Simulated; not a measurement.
# C₂HSi (doublet): PBE, r2SCAN, PBE0, B3LYP, wB97M-V, B2PLYP, RPA-PBE over vertical spin and charge gaps, cc-pVTZ, part 2 of 3

Gaussian basis; cc-pVTZ, all electrons in the functionals, frozen cores in the correlation of double hybrids and RPA. Earlier steps stand in the parts before.

## (12) PBE0, charge 1, singlet

The input, in.yaml:

```yaml
crystal:
  periodic: [false, false, false]
  atoms:
    - {symbol: C, position_ang: [-0.012455, -0.277117, 1.755797]}
    - {symbol: Si, position_ang: [-0.004451, 0.227208, 0.018184]}
    - {symbol: C, position_ang: [0.039031, -0.233056, -1.577710]}
    - {symbol: H, position_ang: [-0.192654, -0.251725, -2.628772]}
basis:
  gaussian: {orbitals: cc-pVTZ}
total_charge: 1
magnetization: {spin_polarized: true, initial_magnetization: 0}
hamiltonian: {xc: {name: PBE0}}
output: {orbitals: {seedname: orbitals}}
```

Run with:

```console
$ dft run in.yaml --threads 1 --pin off --events-out ev --progress --plain --max-ram 4096MiB --backend cpu
```

What it wrote, cut to the lines that bear on the results:

```text
Functional definition: PBE0
  name "PBE0"
  cite "Adamo & Barone, J. Chem. Phys. 110, 6158 (1999) doi:10.1063/1.478522"
  cite "Perdew, Burke & Ernzerhof, Phys. Rev. Lett. 77, 3865 (1996) doi:10.1103/PhysRevLett.77.3865"
  parent pbe
[...]
690 factors; their error is unknown
[...]
mean field -9944.76842262 eV, -365.4634987251 hartree, gradient 1.8e-5 eV, S^2 1.541443; 12 other end points of the search recorded, 0 dependent functions left out
reference -9944.76844737 eV, -365.4634996347 hartree; 13, 13 occupied and 95, 95 virtual orbitals, 690 factors
Total energy: -9944.76844737 eV, -365.4634996347 hartree
```

Run time: 19 s. Hardware: 1 thread of AMD EPYC 7R13, shared host; peak memory 0.27 GiB.

From the report: ⟨S²⟩ of the determinant 1.541 (pure singlet: 0.00). The determinant is far from a pure spin state, so its energy mixes those of several spin states (harmless only where they are near-degenerate, as at dissociation).

From charge 0, doublet: +857.1 kJ/mol.

The fields below are evaluated on a grid from the run's orbitals.

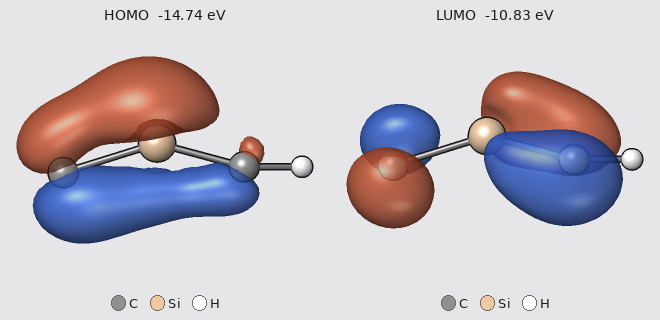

PBE0/cc-pVTZ orbitals (alpha spin) near the gap, drawn at the value that encloses 70 % of each; the two colours are the two signs.

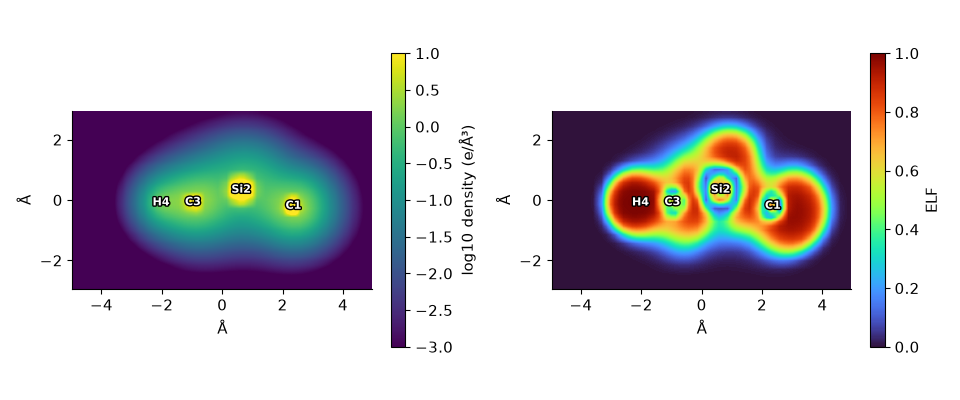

Density (left) and ELF (right) in a plane through or near 4 of the atoms.

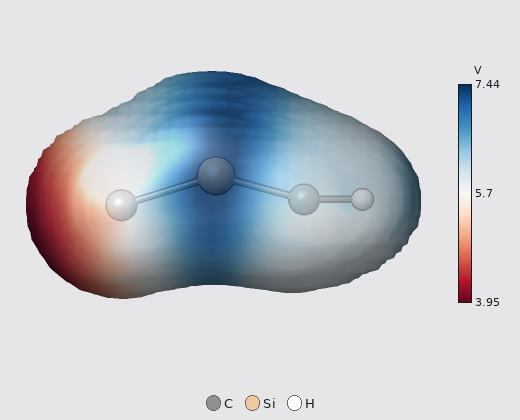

Electrostatic potential on the surface of density 0.002 e/bohr³; red is low, blue high. It runs from 3.95 V near C1 to 7.44 V near Si2.

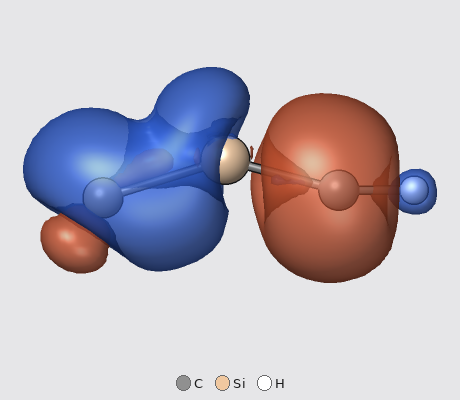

Spin density at ±0.04 e/Å³ (alpha excess blue, beta excess red).

## (13) PBE0, charge 1, triplet

Changes to in.yaml since step 12:

```diff
@@ -10,4 +10,4 @@
 total_charge: 1
-magnetization: {spin_polarized: true, initial_magnetization: 0}
+magnetization: {spin_polarized: true, initial_magnetization: 2}
 hamiltonian: {xc: {name: PBE0}}
-output: {orbitals: {seedname: orbitals}}
+output: {forces: true, orbitals: {seedname: orbitals}}
```

Run with:

```console
$ dft run in.yaml --threads 2 --pin off --events-out ev --progress --plain --max-ram 24576MiB --backend cuda --devices 0, --max-vram 18GiB
```

What it wrote, cut to the lines that bear on the results:

```text
Functional definition: PBE0
  name "PBE0"
  cite "Adamo & Barone, J. Chem. Phys. 110, 6158 (1999) doi:10.1063/1.478522"
  cite "Perdew, Burke & Ernzerhof, Phys. Rev. Lett. 77, 3865 (1996) doi:10.1103/PhysRevLett.77.3865"
  parent pbe
[...]
690 factors; their error is unknown
[...]
mean field -9944.25043676 eV, -365.4444630959 hartree, gradient 8.1e-6 eV, S^2 2.973342; 9 other end points of the search recorded, 0 dependent functions left out
[...]
Total energy: -9944.25046088 eV, -365.4444639823 hartree
Atom 0 at    -0.012455    -0.277117     1.755797 Å, force     0.126626     0.060917    -1.119285 eV/Å
Atom 1 at    -0.004451     0.227208     0.018184 Å, force    -0.250223     0.893980     2.643664 eV/Å
Atom 2 at     0.039031    -0.233056    -1.577710 Å, force     0.103247    -1.296393    -1.270962 eV/Å
Atom 3 at    -0.192654    -0.251725    -2.628772 Å, force     0.020351     0.341496    -0.253417 eV/Å
Dipole moment:    -0.019079     0.070340    -0.226307 e Å
```

Run time: 18 s. Hardware: 1 × H100 (card shared with other runs) with 2 threads of AMD EPYC 7R13, shared host; peak host memory 0.79 GiB.

From the report: ⟨S²⟩ of the determinant 2.973 (pure triplet: 2.00). The determinant is far from a pure spin state, so its energy mixes those of several spin states (harmless only where they are near-degenerate, as at dissociation).

From charge 0, doublet: +907.1 kJ/mol.

## (14) B3LYP, charge 0, doublet

Changes to in.yaml since step 13:

```diff
@@ -9,5 +9,3 @@
   gaussian: {orbitals: cc-pVTZ}
-total_charge: 1
-magnetization: {spin_polarized: true, initial_magnetization: 2}
-hamiltonian: {xc: {name: PBE0}}
-output: {forces: true, orbitals: {seedname: orbitals}}
+magnetization: {spin_polarized: true, initial_magnetization: 1}
+hamiltonian: {xc: {name: B3LYP}}
```

Launched as before.

What it wrote, cut to the lines that bear on the results:

```text
Functional definition: B3LYP
  name "B3LYP"
  cite "Stephens, Devlin, Chabalowski & Frisch, J. Phys. Chem. 98, 11623 (1994) doi:10.1021/j100096a001"
  cite "Becke, Phys. Rev. A 38, 3098 (1988) doi:10.1103/PhysRevA.38.3098"
  cite "Lee, Yang & Parr, Phys. Rev. B 37, 785 (1988) doi:10.1103/PhysRevB.37.785"
  cite "Vosko, Wilk & Nusair, Can. J. Phys. 58, 1200 (1980) doi:10.1139/p80-159"
[...]
672 factors; their error is unknown
[...]
mean field -9960.32487108 eV, -366.0351876614 hartree, gradient 8.9e-6 eV, S^2 1.293329; 8 other end points of the search recorded, 0 dependent functions left out
reference -9960.32506955 eV, -366.0351949552 hartree; 14, 13 occupied and 94, 95 virtual orbitals, 672 factors
Total energy: -9960.32506955 eV, -366.0351949552 hartree
```

Wall time 14 s (1 × H100 (card shared with other runs) with 2 threads of AMD EPYC 7R13, shared host); peak host memory 0.78 GiB.

From the report: ⟨S²⟩ of the determinant 1.293 (pure doublet: 0.75). The determinant is far from a pure spin state, so its energy mixes those of several spin states (harmless only where they are near-degenerate, as at dissociation).

## (15) B3LYP, charge 0, quartet

Changes to in.yaml since step 14:

```diff
@@ -9,3 +9,3 @@
   gaussian: {orbitals: cc-pVTZ}
-magnetization: {spin_polarized: true, initial_magnetization: 1}
+magnetization: {spin_polarized: true, initial_magnetization: 3}
 hamiltonian: {xc: {name: B3LYP}}
```

Same command.

What it wrote, cut to the lines that bear on the results:

```text
Functional definition: B3LYP
  name "B3LYP"
  cite "Stephens, Devlin, Chabalowski & Frisch, J. Phys. Chem. 98, 11623 (1994) doi:10.1021/j100096a001"
  cite "Becke, Phys. Rev. A 38, 3098 (1988) doi:10.1103/PhysRevA.38.3098"
  cite "Lee, Yang & Parr, Phys. Rev. B 37, 785 (1988) doi:10.1103/PhysRevB.37.785"
  cite "Vosko, Wilk & Nusair, Can. J. Phys. 58, 1200 (1980) doi:10.1139/p80-159"
[...]
672 factors; their error is unknown
[...]
mean field -9959.97560169 eV, -366.0223522481 hartree, gradient 5.9e-6 eV, S^2 3.896985; 5 other end points of the search recorded, 0 dependent functions left out
reference -9959.97580245 eV, -366.0223596260 hartree; 15, 12 occupied and 93, 96 virtual orbitals, 672 factors
Total energy: -9959.97580245 eV, -366.0223596260 hartree
```

Wall time 11 s (1 × H100 (card shared with other runs) with 2 threads of AMD EPYC 7R13, shared host); peak host memory 0.78 GiB.

From the report: ⟨S²⟩ of the determinant 3.897 (pure quartet: 3.75).

From charge 0, doublet: +33.7 kJ/mol.

## (16) B3LYP, charge 1, singlet

Changes to in.yaml since step 15:

```diff
@@ -9,3 +9,4 @@
   gaussian: {orbitals: cc-pVTZ}
-magnetization: {spin_polarized: true, initial_magnetization: 3}
+total_charge: 1
+magnetization: {spin_polarized: true, initial_magnetization: 0}
 hamiltonian: {xc: {name: B3LYP}}
```

Run with:

```console
$ dft run in.yaml --threads 1 --pin off --events-out ev --progress --plain --max-ram 4096MiB --backend cpu
```

What it wrote, cut to the lines that bear on the results:

```text
Functional definition: B3LYP
  name "B3LYP"
  cite "Stephens, Devlin, Chabalowski & Frisch, J. Phys. Chem. 98, 11623 (1994) doi:10.1021/j100096a001"
  cite "Becke, Phys. Rev. A 38, 3098 (1988) doi:10.1103/PhysRevA.38.3098"
  cite "Lee, Yang & Parr, Phys. Rev. B 37, 785 (1988) doi:10.1103/PhysRevB.37.785"
  cite "Vosko, Wilk & Nusair, Can. J. Phys. 58, 1200 (1980) doi:10.1139/p80-159"
[...]
672 factors; their error is unknown
[...]
mean field -9951.36692668 eV, -365.7059892769 hartree, gradient 1.7e-5 eV, S^2 1.376709; 15 other end points of the search recorded, 0 dependent functions left out
reference -9951.36714451 eV, -365.7059972819 hartree; 13, 13 occupied and 95, 95 virtual orbitals, 672 factors
Total energy: -9951.36714451 eV, -365.7059972819 hartree
```

Run time: 23 s. Hardware: 1 thread of AMD EPYC 7R13, shared host; peak memory 0.27 GiB.

From the report: ⟨S²⟩ of the determinant 1.377 (pure singlet: 0.00). The determinant is far from a pure spin state, so its energy mixes those of several spin states (harmless only where they are near-degenerate, as at dissociation).

From charge 0, doublet: +864.3 kJ/mol.

## (17) B3LYP, charge 1, triplet

Changes to in.yaml since step 16:

```diff
@@ -10,3 +10,3 @@
 total_charge: 1
-magnetization: {spin_polarized: true, initial_magnetization: 0}
+magnetization: {spin_polarized: true, initial_magnetization: 2}
 hamiltonian: {xc: {name: B3LYP}}
```

Run with:

```console
$ dft run in.yaml --threads 2 --pin off --events-out ev --progress --plain --max-ram 24576MiB --backend cuda --devices 0, --max-vram 18GiB
```

What it wrote, cut to the lines that bear on the results:

```text
Functional definition: B3LYP
  name "B3LYP"
  cite "Stephens, Devlin, Chabalowski & Frisch, J. Phys. Chem. 98, 11623 (1994) doi:10.1021/j100096a001"
  cite "Becke, Phys. Rev. A 38, 3098 (1988) doi:10.1103/PhysRevA.38.3098"
  cite "Lee, Yang & Parr, Phys. Rev. B 37, 785 (1988) doi:10.1103/PhysRevB.37.785"
  cite "Vosko, Wilk & Nusair, Can. J. Phys. 58, 1200 (1980) doi:10.1139/p80-159"
[...]
672 factors; their error is unknown
[...]
mean field -9950.82810562 eV, -365.6861879681 hartree, gradient 2.3e-6 eV, S^2 2.535892; 17 other end points of the search recorded, 0 dependent functions left out
reference -9950.82832370 eV, -365.6861959823 hartree; 14, 12 occupied and 94, 96 virtual orbitals, 672 factors
Total energy: -9950.82832370 eV, -365.6861959823 hartree
```

It took 17 s on 1 × H100 (card shared with other runs) with 2 threads of AMD EPYC 7R13, shared host; peak host memory 0.78 GiB.

From the report: ⟨S²⟩ of the determinant 2.536 (pure triplet: 2.00). The determinant is far from a pure spin state, so its energy mixes those of several spin states (harmless only where they are near-degenerate, as at dissociation).

From charge 0, doublet: +916.3 kJ/mol.

## (18) wB97M-V, charge 0, doublet

Changes to in.yaml since step 17:

```diff
@@ -9,4 +9,4 @@
   gaussian: {orbitals: cc-pVTZ}
-total_charge: 1
-magnetization: {spin_polarized: true, initial_magnetization: 2}
-hamiltonian: {xc: {name: B3LYP}}
+magnetization: {spin_polarized: true, initial_magnetization: 1}
+hamiltonian: {xc: {name: wB97M-V}}
+output: {forces: true, orbitals: {seedname: orbitals}}
```

Launched as before.

What it wrote:

```text
Functional definition: wB97M-V
  name "wB97M-V"
  cite "Mardirossian & Head-Gordon, J. Chem. Phys. 144, 214110 (2016) doi:10.1063/1.4952647"
  cite "Becke, J. Chem. Phys. 107, 8554 (1997) doi:10.1063/1.475007"
  cite "Vydrov & Van Voorhis, J. Chem. Phys. 133, 244103 (2010) doi:10.1063/1.3521275"
  # Of w^i u^j: cxij and so on, Table III.
  parameter omega = 0.3/bohr
  parameter cx = 0.15
  parameter cx01 = 1.007
  parameter cx10 = 0.259
  parameter css00 = 0.443
  parameter css04 = -1.437
  parameter css10 = -4.535
  parameter css20 = -3.390
  parameter css43 = 4.278
  parameter cos00 = 1.000
  parameter cos10 = 1.358
  parameter cos20 = 2.924
  parameter cos21 = -8.812
  parameter cos60 = -1.390
  parameter cos61 = 9.142
  parameter b = 6.0
  parameter c = 0.01
  gx(w, u) = 1 - cx + cx01*u + cx10*w
  gss(w, u) = css00 + css04*u^4 + css10*w + css20*w^2 + css43*w^4*u^3
  gos(w, u) = cos00 + cos10*w + (cos20 + cos21*u)*w^2 + (cos60 + cos61*u)*w^6
  exchange = spin_sum(e_x_unif_sr(omega)*gx(b97_w, b97_u_x)) + cx*exact_x_sr(omega) + exact_x_lr(omega)
  correlation = spin_sum(e_c_pw_mod_same_spin*gss(b97_w, b97_u_same))
      + integral(e_c_pw_mod_opposite_spin*gos(b97_w_opposite, b97_u_opposite)) + vv10(b, c)
672 factors; their error is unknown
151 factors; integrals over basis functions are off by at most 6.8e-5 eV
mean field evaluation 1: about -9951.9304 eV, gradient 3.3e1 eV
mean field evaluation 2: about -9930.4464 eV, gradient 6.5e1 eV
mean field evaluation 4: about -9957.7509 eV, gradient 3.7e0 eV
mean field evaluation 8: about -9957.9072 eV, gradient 2.2e-1 eV
mean field evaluation 16: about -9958.1556 eV, gradient 2.5e-1 eV
mean field evaluation 32: about -9957.7732 eV, gradient 3.2e0 eV
mean field evaluation 64: about -9958.0057 eV, gradient 3.1e-2 eV
mean field evaluation 96: about -9957.3390 eV, gradient 1.6e0 eV
mean field -9958.16653099 eV, -365.9558701262 hartree, gradient 5.2e-6 eV, S^2 1.408256; 8 other end points of the search recorded, 0 dependent functions left out
the calculation of the forces begins
reference -9958.16656598 eV, -365.9558714119 hartree; 14, 13 occupied and 94, 95 virtual orbitals, 672 factors
Total energy: -9958.16656598 eV, -365.9558714119 hartree
Atom 0 at    -0.012455    -0.277117     1.755797 Å, force     0.001064     0.051174     0.119582 eV/Å
Atom 1 at    -0.004451     0.227208     0.018184 Å, force    -0.007249    -0.160711    -0.249202 eV/Å
Atom 2 at     0.039031    -0.233056    -1.577710 Å, force    -0.013165     0.074580    -0.012993 eV/Å
Atom 3 at    -0.192654    -0.251725    -2.628772 Å, force     0.019351     0.034956     0.142613 eV/Å
Dipole moment:    -0.056456     0.240172    -0.442299 e Å
```

Run time: 17 s. Hardware: 1 × H100 (card shared with other runs) with 2 threads of AMD EPYC 7R13, shared host; peak host memory 0.85 GiB.

From the report: ⟨S²⟩ of the determinant 1.408 (pure doublet: 0.75). The determinant is far from a pure spin state, so its energy mixes those of several spin states (harmless only where they are near-degenerate, as at dissociation).

## (19) wB97M-V, charge 0, quartet

Changes to in.yaml since step 18:

```diff
@@ -9,3 +9,3 @@
   gaussian: {orbitals: cc-pVTZ}
-magnetization: {spin_polarized: true, initial_magnetization: 1}
+magnetization: {spin_polarized: true, initial_magnetization: 3}
 hamiltonian: {xc: {name: wB97M-V}}
```

Launched as before.

What it wrote:

```text
Functional definition: wB97M-V
  name "wB97M-V"
  cite "Mardirossian & Head-Gordon, J. Chem. Phys. 144, 214110 (2016) doi:10.1063/1.4952647"
  cite "Becke, J. Chem. Phys. 107, 8554 (1997) doi:10.1063/1.475007"
  cite "Vydrov & Van Voorhis, J. Chem. Phys. 133, 244103 (2010) doi:10.1063/1.3521275"
  # Of w^i u^j: cxij and so on, Table III.
  parameter omega = 0.3/bohr
  parameter cx = 0.15
  parameter cx01 = 1.007
  parameter cx10 = 0.259
  parameter css00 = 0.443
  parameter css04 = -1.437
  parameter css10 = -4.535
  parameter css20 = -3.390
  parameter css43 = 4.278
  parameter cos00 = 1.000
  parameter cos10 = 1.358
  parameter cos20 = 2.924
  parameter cos21 = -8.812
  parameter cos60 = -1.390
  parameter cos61 = 9.142
  parameter b = 6.0
  parameter c = 0.01
  gx(w, u) = 1 - cx + cx01*u + cx10*w
  gss(w, u) = css00 + css04*u^4 + css10*w + css20*w^2 + css43*w^4*u^3
  gos(w, u) = cos00 + cos10*w + (cos20 + cos21*u)*w^2 + (cos60 + cos61*u)*w^6
  exchange = spin_sum(e_x_unif_sr(omega)*gx(b97_w, b97_u_x)) + cx*exact_x_sr(omega) + exact_x_lr(omega)
  correlation = spin_sum(e_c_pw_mod_same_spin*gss(b97_w, b97_u_same))
      + integral(e_c_pw_mod_opposite_spin*gos(b97_w_opposite, b97_u_opposite)) + vv10(b, c)
672 factors; their error is unknown
151 factors; integrals over basis functions are off by at most 6.8e-5 eV
mean field evaluation 1: about -9954.4713 eV, gradient 2.4e1 eV
mean field evaluation 2: about -9953.5826 eV, gradient 2.6e1 eV
mean field evaluation 4: about -9957.7245 eV, gradient 2.5e0 eV
mean field evaluation 8: about -9957.8283 eV, gradient 2.2e-1 eV
mean field evaluation 16: about -9957.8630 eV, gradient 1.7e-1 eV
mean field evaluation 32: about -9957.8725 eV, gradient 2.0e-3 eV
mean field evaluation 64: about -9957.3751 eV, gradient 4.0e0 eV
mean field -9957.87249569 eV, -365.9450645283 hartree, gradient 1.6e-6 eV, S^2 3.933967; 4 other end points of the search recorded, 0 dependent functions left out
the calculation of the forces begins
reference -9957.87253050 eV, -365.9450658075 hartree; 15, 12 occupied and 93, 96 virtual orbitals, 672 factors
Total energy: -9957.87253050 eV, -365.9450658075 hartree
Atom 0 at    -0.012455    -0.277117     1.755797 Å, force     0.102556     0.060063    -0.608990 eV/Å
Atom 1 at    -0.004451     0.227208     0.018184 Å, force    -0.130835     0.296895     0.901120 eV/Å
Atom 2 at     0.039031    -0.233056    -1.577710 Å, force    -0.132918    -0.580298    -0.415250 eV/Å
Atom 3 at    -0.192654    -0.251725    -2.628772 Å, force     0.161196     0.223340     0.123120 eV/Å
Dipole moment:    -0.053858     0.168404    -0.302311 e Å
```

It took 25 s on 1 × H100 (card shared with other runs) with 2 threads of AMD EPYC 7R13, shared host; peak host memory 0.84 GiB.

From the report: ⟨S²⟩ of the determinant 3.934 (pure quartet: 3.75).

From charge 0, doublet: +28.4 kJ/mol.

## (20) wB97M-V, charge 1, singlet

Changes to in.yaml since step 19:

```diff
@@ -9,4 +9,5 @@
   gaussian: {orbitals: cc-pVTZ}
-magnetization: {spin_polarized: true, initial_magnetization: 3}
+total_charge: 1
+magnetization: {spin_polarized: true, initial_magnetization: 0}
 hamiltonian: {xc: {name: wB97M-V}}
-output: {forces: true, orbitals: {seedname: orbitals}}
+output: {orbitals: {seedname: orbitals}}
```

Run with:

```console
$ dft run in.yaml --threads 1 --pin off --events-out ev --progress --plain --max-ram 4096MiB --backend cpu
```

What it wrote, cut to the lines that bear on the results:

```text
Functional definition: wB97M-V
  name "wB97M-V"
  cite "Mardirossian & Head-Gordon, J. Chem. Phys. 144, 214110 (2016) doi:10.1063/1.4952647"
  cite "Becke, J. Chem. Phys. 107, 8554 (1997) doi:10.1063/1.475007"
  cite "Vydrov & Van Voorhis, J. Chem. Phys. 133, 244103 (2010) doi:10.1063/1.3521275"
  # Of w^i u^j: cxij and so on, Table III.
[...]
  gx(w, u) = 1 - cx + cx01*u + cx10*w
[...]
      + integral(e_c_pw_mod_opposite_spin*gos(b97_w_opposite, b97_u_opposite)) + vv10(b, c)
672 factors; their error is unknown
151 factors; integrals over basis functions are off by at most 6.8e-5 eV
[...]
mean field -9949.35732711 eV, -365.6321378545 hartree, gradient 2.8e-5 eV, S^2 1.511229; 13 other end points of the search recorded, 0 dependent functions left out
reference -9949.35736188 eV, -365.6321391324 hartree; 13, 13 occupied and 95, 95 virtual orbitals, 672 factors
Total energy: -9949.35736188 eV, -365.6321391324 hartree
```

It took 60 s on 1 thread of AMD EPYC 7R13, shared host; peak memory 0.39 GiB.

From the report: ⟨S²⟩ of the determinant 1.511 (pure singlet: 0.00). The determinant is far from a pure spin state, so its energy mixes those of several spin states (harmless only where they are near-degenerate, as at dissociation).

From charge 0, doublet: +850.0 kJ/mol.

## (21) wB97M-V, charge 1, triplet

Changes to in.yaml since step 20:

```diff
@@ -10,4 +10,4 @@
 total_charge: 1
-magnetization: {spin_polarized: true, initial_magnetization: 0}
+magnetization: {spin_polarized: true, initial_magnetization: 2}
 hamiltonian: {xc: {name: wB97M-V}}
-output: {orbitals: {seedname: orbitals}}
+output: {forces: true, orbitals: {seedname: orbitals}}
```

Run with:

```console
$ dft run in.yaml --threads 2 --pin off --events-out ev --progress --plain --max-ram 24576MiB --backend cuda --devices 0, --max-vram 18GiB
```

What it wrote:

```text
Functional definition: wB97M-V
  name "wB97M-V"
  cite "Mardirossian & Head-Gordon, J. Chem. Phys. 144, 214110 (2016) doi:10.1063/1.4952647"
  cite "Becke, J. Chem. Phys. 107, 8554 (1997) doi:10.1063/1.475007"
  cite "Vydrov & Van Voorhis, J. Chem. Phys. 133, 244103 (2010) doi:10.1063/1.3521275"
  # Of w^i u^j: cxij and so on, Table III.
  parameter omega = 0.3/bohr
  parameter cx = 0.15
  parameter cx01 = 1.007
  parameter cx10 = 0.259
  parameter css00 = 0.443
  parameter css04 = -1.437
  parameter css10 = -4.535
  parameter css20 = -3.390
  parameter css43 = 4.278
  parameter cos00 = 1.000
  parameter cos10 = 1.358
  parameter cos20 = 2.924
  parameter cos21 = -8.812
  parameter cos60 = -1.390
  parameter cos61 = 9.142
  parameter b = 6.0
  parameter c = 0.01
  gx(w, u) = 1 - cx + cx01*u + cx10*w
  gss(w, u) = css00 + css04*u^4 + css10*w + css20*w^2 + css43*w^4*u^3
  gos(w, u) = cos00 + cos10*w + (cos20 + cos21*u)*w^2 + (cos60 + cos61*u)*w^6
  exchange = spin_sum(e_x_unif_sr(omega)*gx(b97_w, b97_u_x)) + cx*exact_x_sr(omega) + exact_x_lr(omega)
  correlation = spin_sum(e_c_pw_mod_same_spin*gss(b97_w, b97_u_same))
      + integral(e_c_pw_mod_opposite_spin*gos(b97_w_opposite, b97_u_opposite)) + vv10(b, c)
672 factors; their error is unknown
151 factors; integrals over basis functions are off by at most 6.8e-5 eV
mean field evaluation 1: about -9936.0780 eV, gradient 4.7e1 eV
mean field evaluation 2: about -9871.0219 eV, gradient 1.1e2 eV
mean field evaluation 4: about -9947.6331 eV, gradient 9.7e0 eV
mean field evaluation 8: about -9948.4507 eV, gradient 5.6e-1 eV
mean field evaluation 16: about -9948.5311 eV, gradient 1.2e-1 eV
mean field evaluation 32: about -9948.7218 eV, gradient 3.0e-5 eV
mean field evaluation 64: about -9948.6998 eV, gradient 6.4e-1 eV
mean field evaluation 96: about -9948.6421 eV, gradient 8.2e-3 eV
mean field evaluation 128: about -9948.6646 eV, gradient 1.7e0 eV
mean field evaluation 160: about -9948.5653 eV, gradient 7.7e-1 eV
mean field -9948.72180460 eV, -365.6087828332 hartree, gradient 3.4e-7 eV, S^2 2.508000; 11 other end points of the search recorded, 0 dependent functions left out
the calculation of the forces begins
reference -9948.72183926 eV, -365.6087841070 hartree; 14, 12 occupied and 94, 96 virtual orbitals, 672 factors
Total energy: -9948.72183926 eV, -365.6087841070 hartree
Atom 0 at    -0.012455    -0.277117     1.755797 Å, force     0.016281    -0.479066     1.159666 eV/Å
Atom 1 at    -0.004451     0.227208     0.018184 Å, force    -0.005486     1.116444     0.692151 eV/Å
Atom 2 at     0.039031    -0.233056    -1.577710 Å, force    -0.112541    -0.556500    -1.729321 eV/Å
Atom 3 at    -0.192654    -0.251725    -2.628772 Å, force     0.101746    -0.080878    -0.122495 eV/Å
Dipole moment:    -0.039017     0.118780    -0.424524 e Å
```

Wall time 35 s (1 × H100 (card shared with other runs) with 2 threads of AMD EPYC 7R13, shared host); peak host memory 0.85 GiB.

From the report: ⟨S²⟩ of the determinant 2.508 (pure triplet: 2.00). The determinant is far from a pure spin state, so its energy mixes those of several spin states (harmless only where they are near-degenerate, as at dissociation).

From charge 0, doublet: +911.3 kJ/mol.

[end of part 2 of 3]
